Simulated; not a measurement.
Run report: C3H8InN, molecular dynamics (part 1 of 2)

- system: C3H8InN
- method: RKS revPBE-d3bj/def2-SVP

The geometry comes from this level: PBE0-D4/def2-TZVP. Figures and captions count atoms from 1; the log counts them from 0 in places.

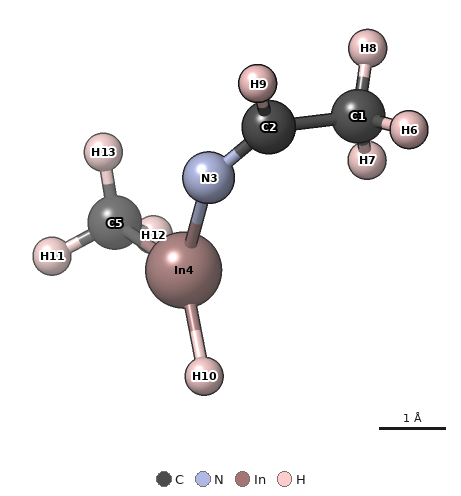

The input geometry (ball-and-stick view, seen at a tilt; atoms are numbered from 1 in the order of the input). Sticks mark near contacts. Bond lengths as drawn: C–C 1.50 Å, C–H 1.09 to 1.11 Å, C–In 2.14 Å, C–N 1.25 Å, H–In 1.72 Å and In–N 2.04 Å.

### Input file
```yaml
crystal:
  periodic: [false, false, false]
  atoms:
    - {symbol: C, position_ang: [-1.729184, 1.013956, 1.197304]}
    - {symbol: C, position_ang: [-0.648918, 1.680181, 0.395428]}
    - {symbol: N, position_ang: [0.087753, 1.177125, -0.479169]}
    - {symbol: In, position_ang: [0.414940, -0.617649, -1.389993]}
    - {symbol: C, position_ang: [2.005609, -1.779459, -0.540979]}
    - {symbol: H, position_ang: [-2.687439, 1.518117, 1.034644]}
    - {symbol: H, position_ang: [-1.826984, -0.039577, 0.926045]}
    - {symbol: H, position_ang: [-1.510471, 1.092193, 2.267371]}
    - {symbol: H, position_ang: [-0.524958, 2.752040, 0.643033]}
    - {symbol: H, position_ang: [-0.425279, -0.833881, -2.873990]}
    - {symbol: H, position_ang: [2.788624, -1.953942, -1.280593]}
    - {symbol: H, position_ang: [1.625921, -2.750060, -0.216166]}
    - {symbol: H, position_ang: [2.430385, -1.259045, 0.317086]}
basis:
  gaussian: {orbitals: def2-SVP}
hamiltonian: {xc: {name: revPBE}, dispersion: d3bj}
md: {timestep: 0.5 fs, n_steps: 20, ensemble: nvt_nose_hoover, temperature: 1500, initial_velocities: maxwell_boltzmann, seed: 12}
```

Run as:
```bash
dft run in.yaml --threads 4 --pin off --events-out ev --progress --plain --max-ram 10444MiB
```

### Output
```
Functional definition: revPBE
  name "revPBE"
  cite "Zhang & Yang, Phys. Rev. Lett. 80, 890 (1998) doi:10.1103/PhysRevLett.80.890"
  cite "Perdew, Burke & Ernzerhof, Phys. Rev. Lett. 77, 3865 (1996) doi:10.1103/PhysRevLett.77.3865"
  parameter kappa = 1.245
  parameter beta = 0.06672455060314922
  exchange = pbe_x(kappa = kappa, mu = beta*pi^2/3)
  correlation = pbe_c(beta = beta)
1426 factors; their error is unknown
mean field evaluation 1: about -9882.7789 eV, gradient 8.4e1 eV
mean field evaluation 2: about -9813.8591 eV, gradient 1.6e2 eV
mean field evaluation 4: about -9900.2760 eV, gradient 1.2e1 eV
mean field evaluation 8: about -9900.7603 eV, gradient 2.5e-1 eV
mean field evaluation 16: about -9900.7076 eV, gradient 2.4e-3 eV
mean field -9900.70758901 eV, -363.8442929556 hartree, gradient 2.6e-5 eV, S^2 0.000000; 0 other end points of the search recorded, 0 dependent functions left out
the calculation of the forces begins
reference -9900.70765263 eV, -363.8442952934 hartree; 27, 27 occupied and 95, 95 virtual orbitals, 1426 factors
md step     0: t =     0.00 fs  T =  1500.0 K  F+E_penalty+E_count = -9901.31015687 eV  E_kin = 2.132790 eV  conserved = -9899.17736689 eV  (30 SCF iters)
these checks for a lower state are left out or cut short: starts, cluster_reference, orbital_swaps, neighbouring_geometries, increment
1426 factors; their error is unknown
mean field -9900.62375971 eV, -363.8412122855 hartree, gradient 1.2e-5 eV, S^2 0.000000; 0 other end points of the search recorded, 0 dependent functions left out
[... from here on the field's lines of each further geometry are left out, up to the last ...]
md step     1: t =     0.50 fs  T =  1440.9 K  F+E_penalty+E_count = -9901.22552126 eV  E_kin = 2.048704 eV  conserved = -9899.17681777 eV  (32 SCF iters, 3 dispersion substeps)
md step     2: t =     1.00 fs  T =  1305.0 K  F+E_penalty+E_count = -9901.02864479 eV  E_kin = 1.855569 eV  conserved = -9899.17308142 eV  (32 SCF iters, 3 dispersion substeps)
md step     3: t =     1.50 fs  T =  1135.0 K  F+E_penalty+E_count = -9900.78130527 eV  E_kin = 1.613821 eV  conserved = -9899.16750495 eV  (33 SCF iters, 3 dispersion substeps)
md step     4: t =     2.00 fs  T =   989.0 K  F+E_penalty+E_count = -9900.56975530 eV  E_kin = 1.406229 eV  conserved = -9899.16357913 eV  (31 SCF iters, 3 dispersion substeps)
md step     5: t =     2.50 fs  T =   907.0 K  F+E_penalty+E_count = -9900.45354359 eV  E_kin = 1.289657 eV  conserved = -9899.16399072 eV  (33 SCF iters, 3 dispersion substeps)
md step     6: t =     3.00 fs  T =   886.2 K  F+E_penalty+E_count = -9900.42754140 eV  E_kin = 1.260072 eV  conserved = -9899.16764679 eV  (33 SCF iters, 3 dispersion substeps)
md step     7: t =     3.50 fs  T =   890.3 K  F+E_penalty+E_count = -9900.43678521 eV  E_kin = 1.265909 eV  conserved = -9899.17115158 eV  (34 SCF iters, 3 dispersion substeps)
md step     8: t =     4.00 fs  T =   881.1 K  F+E_penalty+E_count = -9900.42482450 eV  E_kin = 1.252820 eV  conserved = -9899.17240410 eV  (34 SCF iters, 3 dispersion substeps)
md step     9: t =     4.50 fs  T =   840.7 K  F+E_penalty+E_count = -9900.36643258 eV  E_kin = 1.195394 eV  conserved = -9899.17158359 eV  (34 SCF iters, 3 dispersion substeps)
md step    10: t =     5.00 fs  T =   772.8 K  F+E_penalty+E_count = -9900.26799099 eV  E_kin = 1.098840 eV  conserved = -9899.16985702 eV  (33 SCF iters, 3 dispersion substeps)
md step    11: t =     5.50 fs  T =   692.3 K  F+E_penalty+E_count = -9900.15166118 eV  E_kin = 0.984343 eV  conserved = -9899.16819702 eV  (34 SCF iters, 3 dispersion substeps)
md step    12: t =     6.00 fs  T =   615.2 K  F+E_penalty+E_count = -9900.04075097 eV  E_kin = 0.874767 eV  conserved = -9899.16704088 eV  (34 SCF iters, 3 dispersion substeps)
md step    13: t =     6.50 fs  T =   553.7 K  F+E_penalty+E_count = -9899.95241194 eV  E_kin = 0.787245 eV  conserved = -9899.16640792 eV  (34 SCF iters, 3 dispersion substeps)
md step    14: t =     7.00 fs  T =   514.8 K  F+E_penalty+E_count = -9899.89666355 eV  E_kin = 0.732003 eV  conserved = -9899.16609417 eV  (33 SCF iters, 3 dispersion substeps)
md step    15: t =     7.50 fs  T =   502.7 K  F+E_penalty+E_count = -9899.87900953 eV  E_kin = 0.714802 eV  conserved = -9899.16584758 eV  (34 SCF iters, 3 dispersion substeps)
md step    16: t =     8.00 fs  T =   520.6 K  F+E_penalty+E_count = -9899.90391882 eV  E_kin = 0.740247 eV  conserved = -9899.16554479 eV  (33 SCF iters, 3 dispersion substeps)
md step    17: t =     8.50 fs  T =   571.9 K  F+E_penalty+E_count = -9899.97641496 eV  E_kin = 0.813225 eV  conserved = -9899.16533730 eV  (33 SCF iters, 3 dispersion substeps)
md step    18: t =     9.00 fs  T =   658.6 K  F+E_penalty+E_count = -9900.09957061 eV  E_kin = 0.936394 eV  conserved = -9899.16565928 eV  (31 SCF iters, 3 dispersion substeps)
md step    19: t =     9.50 fs  T =   776.4 K  F+E_penalty+E_count = -9900.26800612 eV  E_kin = 1.103918 eV  conserved = -9899.16699047 eV  (34 SCF iters, 3 dispersion substeps)
the calculation of the forces begins
reference -9899.87039308 eV, -363.8135265725 hartree; 27, 27 occupied and 95, 95 virtual orbitals, 1426 factors
1426 factors; their error is unknown
mean field evaluation 192: about -9899.9276 eV, gradient 3.3e-1 eV
mean field -9899.87032917 eV, -363.8135242237 hartree, gradient 3.0e-5 eV, S^2 0.000000; 1 other end points of the search recorded, 0 dependent functions left out
the calculation of the forces begins
reference -9899.87039308 eV, -363.8135265725 hartree; 27, 27 occupied and 95, 95 virtual orbitals, 1426 factors
md step    20: t =    10.00 fs  T =   910.8 K  F+E_penalty+E_count = -9900.46110842 eV  E_kin = 1.295066 eV  conserved = -9899.16946809 eV  (31 SCF iters, 3 dispersion substeps)
```

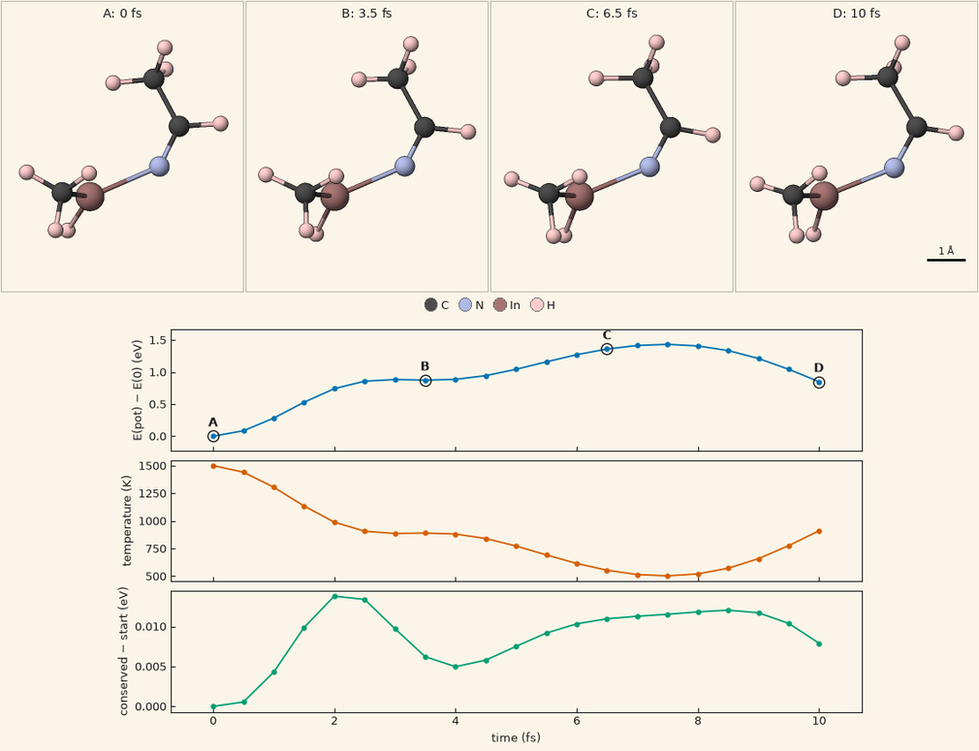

Frames of the molecular dynamics (ball-and-stick, seen at a tilt) above the curves, on which the letters mark them. The trajectory kept here has 21 frames over 10 fs. The temperature starts at 1500 K, ranges from 503 to 1500 K and averages 645 K over the second half. The potential energy ends 0.849 eV above its first value. The conserved quantity stays within 0.014 eV. After an unweighted best fit of the last frame on the first, the root-mean-square displacement is 0.20 Å, and H9 has moved furthest (0.34 Å).

```
Total energy: -9900.46117234 eV, -363.8352373098 hartree
Atom 0 at    -1.774754     0.999872     1.230796 Å, force     0.042122    -0.632287    -0.853051 eV/Å
Atom 1 at    -0.655855     1.774164     0.375015 Å, force    -0.317076    -3.396086    -1.382368 eV/Å
Atom 2 at     0.084223     1.200641    -0.523647 Å, force    -0.883782     1.209679     1.691056 eV/Å
Atom 3 at     0.424337    -0.624416    -1.369760 Å, force    -0.758062     0.316187    -1.480010 eV/Å
Atom 4 at     2.022084    -1.854879    -0.621134 Å, force     1.414550     2.485055    -2.174652 eV/Å
Atom 5 at    -2.817134     1.373520     0.999489 Å, force     0.558383    -0.114683    -0.301181 eV/Å
Atom 6 at    -1.790009    -0.190914     1.071145 Å, force     0.356098     2.353677     0.096929 eV/Å
Atom 7 at    -1.723879     1.200480     2.313652 Å, force     0.422610     0.016487     0.339906 eV/Å
Atom 8 at    -0.569875     2.849178     0.339208 Å, force    -0.352908     1.323516     0.883523 eV/Å
Atom 9 at    -0.474160    -0.494124    -2.983788 Å, force     0.407809    -0.274415     0.709969 eV/Å
Atom 10 at     2.831863    -1.743032    -1.412416 Å, force    -0.647081    -0.557205     0.605503 eV/Å
Atom 11 at     1.469530    -2.739512    -0.659921 Å, force    -0.370024    -2.457789     0.632108 eV/Å
Atom 12 at     2.351512    -1.339027     0.262669 Å, force     0.127359    -0.272134     1.232269 eV/Å
Dipole moment:    -0.080446    -0.202148     0.326955 e Å
```

### Trajectory as extended XYZ (Å, eV, eV/Å), 16 of the 21 frames kept, from step=0 to step=20
```
13
Properties=species:S:1:pos:R:3:forces:R:3 step=0 time_fs=0.0 energy=-9901.31016 temperature=1500.0
C    -1.7292    1.0140    1.1973    0.0543   0.0454  -0.0320
C    -0.6489    1.6802    0.3954   -0.5732   0.2784   0.6441
N     0.0878    1.1771   -0.4792    0.7860  -0.0295  -0.7827
In    0.4149   -0.6176   -1.3900   -0.1230  -0.4067  -0.2628
C     2.0056   -1.7795   -0.5410   -0.0221   0.0585  -0.0473
H    -2.6874    1.5181    1.0346   -0.4999   0.2539  -0.0514
H    -1.8270   -0.0396    0.9260   -0.0486  -0.5342  -0.1367
H    -1.5105    1.0922    2.2674    0.0793   0.0443   0.5560
H    -0.5250    2.7520    0.6430    0.0505   0.6118   0.1601
H    -0.4253   -0.8339   -2.8740   -0.1328  -0.0077  -0.2860
H     2.7886   -1.9539   -1.2806    0.4219  -0.0894  -0.3901
H     1.6259   -2.7501   -0.2162   -0.2205  -0.5051   0.1678
H     2.4304   -1.2590    0.3171    0.2282   0.2804   0.4610
13
Properties=species:S:1:pos:R:3:forces:R:3 step=1 time_fs=0.5 energy=-9901.22552 temperature=1440.9
C    -1.7321    1.0089    1.1971    0.4700   1.5555   0.4475
C    -0.6456    1.6821    0.3913   -1.0203   0.6978   1.1103
N     0.0847    1.1803   -0.4783    1.1404  -0.4211  -1.2270
In    0.4155   -0.6180   -1.3887   -0.2377  -0.3412  -0.4738
C     2.0076   -1.7839   -0.5460   -0.8133   0.0121   0.8415
H    -2.6883    1.5054    1.0439   -0.6890   0.3894  -0.1749
H    -1.8268   -0.0102    0.9472   -0.1254  -1.9755  -0.5336
H    -1.5308    1.0989    2.2719    0.1544   0.0418   0.4782
H    -0.5134    2.7677    0.6108   -0.0892   0.3492   0.2443
H    -0.4363   -0.8159   -2.8940   -0.0175   0.0084  -0.0724
H     2.7795   -1.9245   -1.2657    1.0853  -0.3525  -1.1192
H     1.5901   -2.7658   -0.2450    0.1515   0.0222   0.1019
H     2.4414   -1.2448    0.3061   -0.0092   0.0140   0.3772
13
Properties=species:S:1:pos:R:3:forces:R:3 step=3 time_fs=1.5 energy=-9900.78131 temperature=1135.0
C    -1.7377    1.0001    1.1970    1.0903   4.6309   1.3966
C    -0.6398    1.6864    0.3837   -1.7961   1.5440   1.9054
N     0.0794    1.1864   -0.4773    1.7835  -1.1357  -2.0219
In    0.4167   -0.6187   -1.3863   -0.4501  -0.2027  -0.8491
C     2.0108   -1.7928   -0.5554   -2.1882  -0.1328   2.2858
H    -2.6953    1.4829    1.0608   -0.8949   0.5501  -0.3833
H    -1.8274    0.0306    0.9847   -0.2665  -4.8063  -1.2132
H    -1.5702    1.1127    2.2842    0.2812   0.0179   0.2107
H    -0.4913    2.8009    0.5482   -0.3678  -0.2178   0.4291
H    -0.4581   -0.7799   -2.9342    0.1900   0.0199   0.3082
H     2.7707   -1.8686   -1.2454    2.1766  -0.7014  -2.3216
H     1.5205   -2.7959   -0.3021    0.9080   0.9334   0.0405
H     2.4629   -1.2169    0.2867   -0.4659  -0.4995   0.2127
13
Properties=species:S:1:pos:R:3:forces:R:3 step=4 time_fs=2.0 energy=-9900.56976 temperature=989.0
C    -1.7402    0.9969    1.1973    1.2000   5.4640   1.6718
C    -0.6374    1.6890    0.3805   -2.0975   1.9037   2.1919
N     0.0771    1.1892   -0.4773    2.0413  -1.4288  -2.3342
In    0.4173   -0.6191   -1.3851   -0.5450  -0.1325  -1.0084
C     2.0119   -1.7973   -0.5595   -2.4720  -0.2042   2.5570
H    -2.7019    1.4736    1.0680   -0.8879   0.5619  -0.4638
H    -1.8286    0.0354    0.9995   -0.2715  -5.4606  -1.3367
H    -1.5890    1.1197    2.2912    0.3373  -0.0019   0.0551
H    -0.4814    2.8171    0.5184   -0.4957  -0.4744   0.5310
H    -0.4684   -0.7618   -2.9534    0.2786   0.0164   0.4688
H     2.7735   -1.8430   -1.2431    2.3310  -0.7738  -2.5449
H     1.4885   -2.8080   -0.3305    1.2412   1.2527   0.0551
H     2.4722   -1.2044    0.2779   -0.6596  -0.7224   0.1573
```

A run of the calculation behind this (13 atoms in its input) needed 17 s of wall time on 4 threads of Intel Xeon 6975P-C. The host was shared, and the program was a development build.
